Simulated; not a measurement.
# Single-point calculation of W

W (Im-3m, 18 atoms in the cell), computed with DFT PBE, scalar-relativistic, plane waves, PAW, no spin polarisation.

The structure derives from an entry of the Crystallography Open Database. It belongs to a series of runs on one base structure; here: bulk in the cell of the (4 1 1) plane. Figures and captions count atoms from 1; the log counts them from 0 in places.

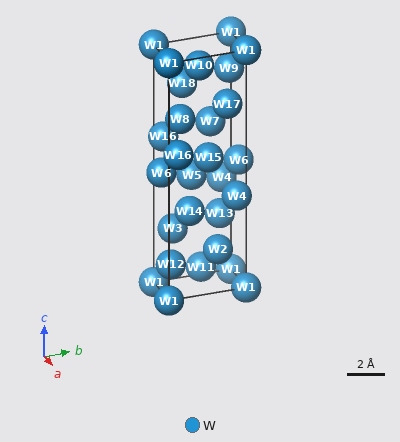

Fig. 1: The structure (spheres-only view of the cell of the calculation, seen slightly off an axis; atoms are numbered from 1 in the order of the input).

Input
```yaml
crystal:
  lattice:
    - [4.5022272031, 0.0, 0.0]
    - [-2.2511136016, 4.7753330787, 0.0]
    - [0.0, 0.0, 13.5066816094]
  atoms:
    - { symbol: W, position: [0.0, 0.0, 0.0] }
    - { symbol: W, position: [0.8333333333, 0.6666666667, 0.1666666667] }
    - { symbol: W, position: [0.1111111111, 0.2222222222, 0.2222222222] }
    - { symbol: W, position: [0.9444444444, 0.8888888889, 0.3888888889] }
    - { symbol: W, position: [0.2222222222, 0.4444444444, 0.4444444444] }
    - { symbol: W, position: [0.5, 0.0, 0.5] }
    - { symbol: W, position: [0.3333333333, 0.6666666667, 0.6666666667] }
    - { symbol: W, position: [0.6111111111, 0.2222222222, 0.7222222222] }
    - { symbol: W, position: [0.4444444444, 0.8888888889, 0.8888888889] }
    - { symbol: W, position: [0.7222222222, 0.4444444444, 0.9444444444] }
    - { symbol: W, position: [0.2777777778, 0.5555555556, 0.0555555556] }
    - { symbol: W, position: [0.5555555556, 0.1111111111, 0.1111111111] }
    - { symbol: W, position: [0.3888888889, 0.7777777778, 0.2777777778] }
    - { symbol: W, position: [0.6666666667, 0.3333333333, 0.3333333333] }
    - { symbol: W, position: [0.7777777778, 0.5555555556, 0.5555555556] }
    - { symbol: W, position: [0.0555555556, 0.1111111111, 0.6111111111] }
    - { symbol: W, position: [0.8888888889, 0.7777777778, 0.7777777778] }
    - { symbol: W, position: [0.1666666667, 0.3333333333, 0.8333333333] }
basis:
  ecutwfc: 420
kpoints:
  mp_grid: { grid: [8, 8, 4] }
hamiltonian:
  xc: pbe
scf:
  occupations: { method: gaussian, width: 0.1 }
output:
  forces: true
  stress: true
  eigenvalues: true
```

Run as:
```bash
dft run input.yaml --threads 4 --pin off --max-ram 11264MiB --backend cpu --events-out ev --progress --plain --runs-dir out
```

Log
```
Engine: dft, aarch64-unknown-linux-gnu
Pseudopotentials: kind: paw
Pseudopotential: W, paw, valence charge 14, recommended cutoff 420 eV (normal), W.paw
Functional definition: PBE
  parameter kappa = 0.804
  parameter beta = 0.06672455060314922
  exchange = pbe_x(kappa = kappa, mu = beta*pi^2/3)
  correlation = pbe_c(beta = beta)
Crystal: 18 atoms, lattice volume = 290.389 Å³
Basis set: ecut = 420 eV, 5701 PW (Γ), exchange–correlation on 64×72×192 points (8 copies of the dense FFT grid, shifted against one another)
Bands: 152, of which v1, the nominal top of the filled ones, is band 126 counted from 1 (125 counted from 0)
Symmetry: 72 space group operations
Space group: Im-3m (ITA 229), of the structure as read, at distance tolerance 6.6e-5 Å
k-points: 78 of 256
Non-local potential: W, projectors of the file, l = 0: 3, l = 1: 2, l = 2: 2, l = 3: 1
PAW form: soft (Blöchl's): semilocal exchange-correlation on the pseudo side does not see the compensation charge
PAW one-centre angular grid: W, 590 points (default); XC on 64 Gauss nodes
Initial density: superposition of atomic densities (neutral atoms: chi_scale 0, normalization atom), corrected by the library's trained network
Initial wavefunctions: pseudopotential atomic-orbital guess
Functional: x = pbe(κ = 0.804, μ = 0.2195149727645171), c = pbe(β = 0.06672455060314922)
SCF iter   1: F=—  HF=-186926.832317 eV  |F-HF|=—  |Δ(HF+E_count)|=         —  Δρ=1.62e-3  dr2=2.53e-3  ethr=1.77e-3  ⟨swp⟩=4.4  Hψ=43375  notcnv=0
preconditioner: auto → Kerker (q_TF=auto, 2.665 Å⁻¹)  [metal: Δε(μ)=0.003 eV  Ē_g=5.102 eV  σ=0.100 eV  W_gap=0.02  n_scr=86 (ndim 8)  ℏωp=22.6 eV  f_vac=0.000  D(μ)=7.97/eV (n_scr^D=50)]
SCF iter   2: F=—  HF=-186926.831067 eV  |F-HF|=—  |Δ(HF+E_count)|=   1.25e-3  Δρ=9.61e-4  dr2=9.89e-4  ethr=1.00e-6  ⟨swp⟩=2.0  Hψ=23457  notcnv=0
SCF iter   3: F=—  HF=-186926.831862 eV  |F-HF|=—  |Δ(HF+E_count)|=   7.95e-4  Δρ=1.33e-4  dr2=2.26e-5  ethr=3.92e-7  ⟨swp⟩=2.0  Hψ=18968  notcnv=0
SCF iter   4: F=—  HF=-186926.831885 eV  |F-HF|=—  |Δ(HF+E_count)|=   2.27e-5  Δρ=3.21e-5  dr2=1.52e-6  ethr=8.96e-9  ⟨swp⟩=2.0  Hψ=18974  notcnv=0
iter 5 did not close the SCF: its close was put off for the readings that it lacked (scf_convergence_deferred on its scf_iter line)
SCF iter   5: F=-186926.831885 eV  HF=-186926.831885 eV  |F-HF|=7.95e-9  |Δ(HF+E_count)|=   3.47e-7  Δρ=6.07e-6  dr2=5.87e-8  ethr=6.05e-10  ⟨swp⟩=1.0  Hψ=10553  notcnv=0
SCF iter   6: F=-186926.831885 eV  HF=-186926.831885 eV  |F-HF|=2.91e-11  |Δ(HF+E_count)|=   1.03e-8  Δρ=5.66e-7  dr2=4.89e-10  ethr=2.33e-11  ⟨swp⟩=6.6  Hψ=40719  notcnv=0
SCF 1 converged in 6 iterations: F = -186926.831885 eV  dr2 = 4.89e-10
  greatest PAW one-centre occupation: 1.000 electrons in one spin orbital (limit 2), on the W atom at site 17 (counted from 0), in its partial waves of l = 0
SCF converged after 6 iterations
Free energy (F): -186926.831885 eV
Harris-Foulkes:  -186926.831885 eV  (|F-HF|=2.91e-11)
Internal energy: -186926.792065 eV  (E = F + TS)
E sigma→0 (E₀):  -186926.811975 eV
Entropy (-TS):   -0.039820 eV (-2.212 meV/atom)
Fermi energy:    22.205125 eV
--- Per-component energies (eV) ---
  E_band       = -1574.510432
  E_kinetic    = 8090.964754
  E_local      = -10992.125437  (includes V_loc(G=0)·N_el)
  E_nonlocal   = 4.293745
  E_hartree    = 3932.727776
  E_xc         = -4803.043697
  E_vxc        = -4295.683744  (∫ρ·V_xc dr)
  E_paw        = -154122.866030  (= ΣΔE_a)
  E_vpaw       = -2247.414029  (= ΣTr[D̂ρ^β])
  E_aug_tail   = -0.001138  (compensation charges beyond the density's cutoff)
  E_ewald      = -29036.742038
  E_smearing   = -0.039820  (= −TS)
  E_closure    = 0.000000  (closes the sum)
  Σ components = -186926.831885   (vs F -186926.831885, Δ=0.00e0)
--- Forces (eV/Å), atoms counted from 1 ---
  atom   1  W      0.00000000    -0.00000000    -0.00000000
  atom   2  W      0.00000000    -0.00000000     0.00000000
  atom   3  W     -0.00000000     0.00000000    -0.00000000
  atom   4  W      0.00000000    -0.00000000    -0.00000000
  atom   5  W      0.00000000     0.00000000    -0.00000000
  atom   6  W      0.00000000     0.00000000    -0.00000000
  atom   7  W      0.00000000    -0.00000000    -0.00000000
  atom   8  W     -0.00000000    -0.00000000    -0.00000000
  atom   9  W      0.00000000     0.00000000    -0.00000000
  atom  10  W      0.00000000     0.00000000     0.00000000
  atom  11  W     -0.00000000     0.00000000    -0.00000000
  atom  12  W      0.00000000    -0.00000000     0.00000000
  atom  13  W      0.00000000     0.00000000     0.00000000
  atom  14  W     -0.00000000     0.00000000    -0.00000000
  atom  15  W      0.00000000     0.00000000    -0.00000000
  atom  16  W      0.00000000    -0.00000000    -0.00000000
  atom  17  W      0.00000000    -0.00000000     0.00000000
  atom  18  W      0.00000000     0.00000000    -0.00000000
  max |Σ_I F_I| component: 8.31e-25 eV/Å
--- Stress (GPa, compression-positive) ---
        0.292506       0.000000       0.000000
        0.000000      -0.075515      -0.123484
        0.000000      -0.123484       0.050855
  P = ⅓ Tr σ = 0.0893 GPa (0.893 kbar)
--- Band table (eV; the first three rows and the last of 78) ---
  k-point 0: bands = ["-51.9563", "-51.9248", "-51.9248", "-51.8548", "-51.8548", "-51.8314", "-51.8310", "-51.8310", "-51.8275", "-51.8275", "-51.8157", "-51.8157", "-51.7966", "-51.7966", "-51.7948", "-51.7948", "-51.7798", "-51.7798", "-16.8001", "-16.6457", "-16.6457", "-16.6215", "-16.6215", "-16.5608", "-16.5608", "-16.5600", "-16.5600", "-16.4920", "-16.4920", "-16.4311", "-16.4311", "-16.4308", "-16.4308", "-16.3526", "-16.3526", "-16.3442", "-16.3442", "-16.2903", "-16.2903", "-16.2591", "-16.2591", "-16.0723", "-16.0723", "-16.0458", "-16.0458", "-16.0116", "-16.0116", "-15.9792", "-15.9479", "-15.9479", "-15.9430", "-15.9430", "-15.8939", "-15.8939", "-15.8853", "-15.8853", "-15.8549", "-15.8549", "-15.7708", "-15.7708", "-15.7360", "-15.7360", "-15.7291", "-15.7291", "-15.6806", "-15.6806", "-15.6418", "-15.6418", "-15.5883", "-15.5823", "-15.5820", "-15.5800", "12.6439", "13.8880", "13.8880", "16.0141", "16.5206", "16.5206", "17.1506", "17.1506", "17.6632", "17.6632", "17.6902", "17.6902", "17.9026", "17.9026", "18.1956", "18.1956", "18.2197", "18.2197", "18.3162", "18.3162", "18.5825", "18.5825", "18.6711", "18.6711", "18.6841", "18.9726", "18.9726", "19.0480", "19.0480", "19.4625", "19.4625", "19.5291", "19.5291", "19.5292", "19.5292", "19.5553", "19.5553", "20.0478", "20.0478", "20.2164", "20.2164", "20.5054", "20.5054", "20.6240", "20.6240", "20.7319", "20.7319", "20.7991", "20.7991", "20.9644", "20.9646", "20.9666", "20.9886", "20.9886", "21.9299", "21.9299", "22.2782", "22.2782", "22.8074", "23.0335", "23.0335", "23.1856", "23.1856", "23.7092", "23.7092", "23.9464", "23.9464", "24.2692", "24.3844", "24.3848", "24.5437", "24.5437", "24.6746", "24.6746", "24.8531", "24.8531", "24.9257", "24.9257", "24.9258", "24.9258"]
  k-point 1: bands = ["-51.9542", "-51.9380", "-51.9090", "-51.8731", "-51.8373", "-51.8314", "-51.8312", "-51.8306", "-51.8290", "-51.8255", "-51.8196", "-51.8110", "-51.8078", "-51.8004", "-51.7896", "-51.7883", "-51.7816", "-51.7801", "-16.7889", "-16.7065", "-16.6301", "-16.5987", "-16.5964", "-16.5844", "-16.5519", "-16.5406", "-16.5079", "-16.5052", "-16.4996", "-16.4849", "-16.4578", "-16.4456", "-16.4260", "-16.3952", "-16.3708", "-16.3509", "-16.3054", "-16.2624", "-16.2392", "-16.2212", "-16.2053", "-16.1686", "-16.0567", "-16.0342", "-16.0317", "-16.0240", "-16.0051", "-15.9851", "-15.9818", "-15.9813", "-15.9769", "-15.9635", "-15.9226", "-15.8732", "-15.8692", "-15.8650", "-15.8151", "-15.8036", "-15.8022", "-15.7614", "-15.7432", "-15.7371", "-15.7366", "-15.7340", "-15.6712", "-15.6693", "-15.6380", "-15.6169", "-15.5997", "-15.5975", "-15.5883", "-15.5859", "12.7269", "13.3657", "14.5085", "15.8753", "16.0901", "16.6744", "17.0821", "17.4949", "17.5082", "17.7121", "17.8722", "17.9037", "17.9178", "17.9514", "18.0295", "18.1336", "18.1784", "18.2189", "18.3186", "18.3685", "18.5308", "18.6659", "18.6805", "18.6979", "18.8024", "18.8464", "18.8466", "19.1259", "19.1654", "19.1708", "19.2061", "19.2750", "19.4272", "19.4355", "19.5381", "19.8040", "19.8132", "19.9520", "20.0234", "20.3196", "20.3711", "20.4435", "20.4675", "20.5137", "20.5635", "20.5899", "20.7492", "20.8208", "20.8393", "20.9378", "20.9505", "21.0272", "21.2764", "21.5112", "21.6442", "22.2152", "22.4615", "22.4766", "22.6055", "22.6323", "22.6477", "22.9663", "23.2025", "23.5161", "23.7333", "23.8223", "24.2711", "24.3014", "24.3039", "24.4142", "24.5191", "24.6294", "24.6541", "24.8450", "24.8503", "24.9082", "24.9561", "25.0699", "25.0772", "25.0816"]
  k-point 2: bands = ["-51.9480", "-51.9480", "-51.8915", "-51.8915", "-51.8313", "-51.8313", "-51.8300", "-51.8300", "-51.8229", "-51.8229", "-51.8215", "-51.8215", "-51.8059", "-51.8059", "-51.7850", "-51.7850", "-51.7829", "-51.7829", "-16.7564", "-16.7564", "-16.6224", "-16.6224", "-16.5554", "-16.5554", "-16.5349", "-16.5349", "-16.5131", "-16.5131", "-16.4941", "-16.4941", "-16.4752", "-16.4752", "-16.4441", "-16.4441", "-16.3524", "-16.3524", "-16.2625", "-16.2625", "-16.2130", "-16.2130", "-16.1183", "-16.1183", "-16.1126", "-16.1126", "-16.0452", "-16.0452", "-16.0244", "-16.0244", "-16.0013", "-16.0013", "-15.9517", "-15.9517", "-15.8858", "-15.8858", "-15.8350", "-15.8350", "-15.8093", "-15.8093", "-15.7973", "-15.7973", "-15.7637", "-15.7637", "-15.7035", "-15.7035", "-15.6556", "-15.6556", "-15.6248", "-15.6248", "-15.6071", "-15.6071", "-15.5979", "-15.5979", "12.9717", "12.9717", "15.1872", "15.1872", "16.3141", "16.3141", "17.4399", "17.4399", "17.5454", "17.5454", "17.9771", "17.9771", "18.0862", "18.0862", "18.1182", "18.1182", "18.2098", "18.2098", "18.3139", "18.3139", "18.5683", "18.5683", "18.6722", "18.6722", "18.7547", "18.7547", "18.8173", "18.8173", "19.0963", "19.0963", "19.2893", "19.2893", "19.4488", "19.4488", "19.6845", "19.6845", "19.9261", "19.9261", "20.0770", "20.0770", "20.3034", "20.3034", "20.4464", "20.4464", "20.6042", "20.6042", "20.8613", "20.8613", "20.9092", "20.9092", "21.2094", "21.2094", "21.5020", "21.5020", "22.2254", "22.2254", "22.2947", "22.2947", "22.3190", "22.3190", "22.7889", "22.7889", "23.0990", "23.0990", "23.9582", "23.9582", "24.2257", "24.2257", "24.3929", "24.3929", "24.5044", "24.5044", "24.9699", "24.9699", "24.9741", "24.9742", "25.0289", "25.0289", "25.0789", "25.0789"]
  k-point 77: bands = ["-51.8891", "-51.8891", "-51.8571", "-51.8571", "-51.8506", "-51.8506", "-51.8398", "-51.8398", "-51.8377", "-51.8377", "-51.8256", "-51.8256", "-51.8220", "-51.8220", "-51.8098", "-51.8098", "-51.7881", "-51.7881", "-16.7339", "-16.7339", "-16.6974", "-16.6974", "-16.6374", "-16.6374", "-16.5901", "-16.5901", "-16.5860", "-16.5860", "-16.5208", "-16.5208", "-16.4896", "-16.4896", "-16.2979", "-16.2979", "-16.2576", "-16.2576", "-16.2361", "-16.2361", "-16.2296", "-16.2296", "-16.0663", "-16.0663", "-16.0465", "-16.0465", "-16.0033", "-16.0033", "-16.0017", "-16.0017", "-15.9782", "-15.9782", "-15.9487", "-15.9487", "-15.9430", "-15.9430", "-15.8888", "-15.8888", "-15.8046", "-15.8046", "-15.7749", "-15.7749", "-15.7555", "-15.7555", "-15.6942", "-15.6942", "-15.6644", "-15.6644", "-15.6618", "-15.6618", "-15.6270", "-15.6270", "-15.6190", "-15.6190", "15.3125", "15.3125", "16.3605", "16.3605", "16.4234", "16.4234", "16.4987", "16.4987", "16.5754", "16.5754", "17.0079", "17.0079", "17.1240", "17.1240", "17.5240", "17.5240", "17.7552", "17.7552", "18.5832", "18.5832", "18.8029", "18.8029", "18.9464", "18.9464", "19.0245", "19.0245", "19.2896", "19.2896", "19.4456", "19.4456", "19.4568", "19.4568", "19.5939", "19.5939", "19.6154", "19.6154", "19.9148", "19.9148", "19.9235", "19.9235", "19.9831", "19.9831", "20.1384", "20.1384", "20.2247", "20.2247", "20.4078", "20.4078", "21.4004", "21.4004", "21.4383", "21.4383", "21.6526", "21.6526", "21.6538", "21.6538", "22.8238", "22.8238", "23.1231", "23.1231", "23.4862", "23.4862", "23.5103", "23.5103", "23.5949", "23.5949", "23.7257", "23.7257", "23.8576", "23.8576", "24.2770", "24.2770", "24.3033", "24.3033", "24.3310", "24.3310", "24.6846", "24.6846", "24.8930", "24.8930"]
```

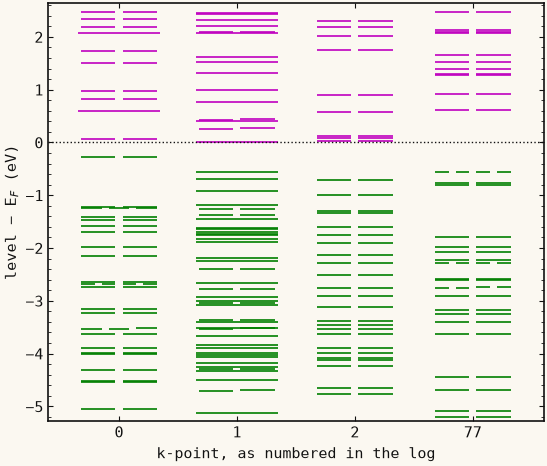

Fig. 2: Kohn–Sham levels near the Fermi level (dotted) at the few k-points that the log prints; levels within 0.02 eV of each other stand side by side. The system is metallic on the full mesh.

Results in brief

```tsv
quantity	value
outcome	converged
space group (tolerance 0.01 Å)	Im-3m (229)
electrons treated	252
free energy	−186926.8319 eV
Fermi energy	22.205 eV
gap on the k-point mesh	none (metallic)
pressure	0.09 GPa
largest force (length of the vector)	under 0.001 eV/Å
hardware	4 threads of Arm Neoverse V2, 24 GiB of memory available, shared host
wall time	44 s (CPU time 2.9 min)
peak memory	2.7 GiB
```

Notes

Spin–orbit coupling is left out, which matters for W.
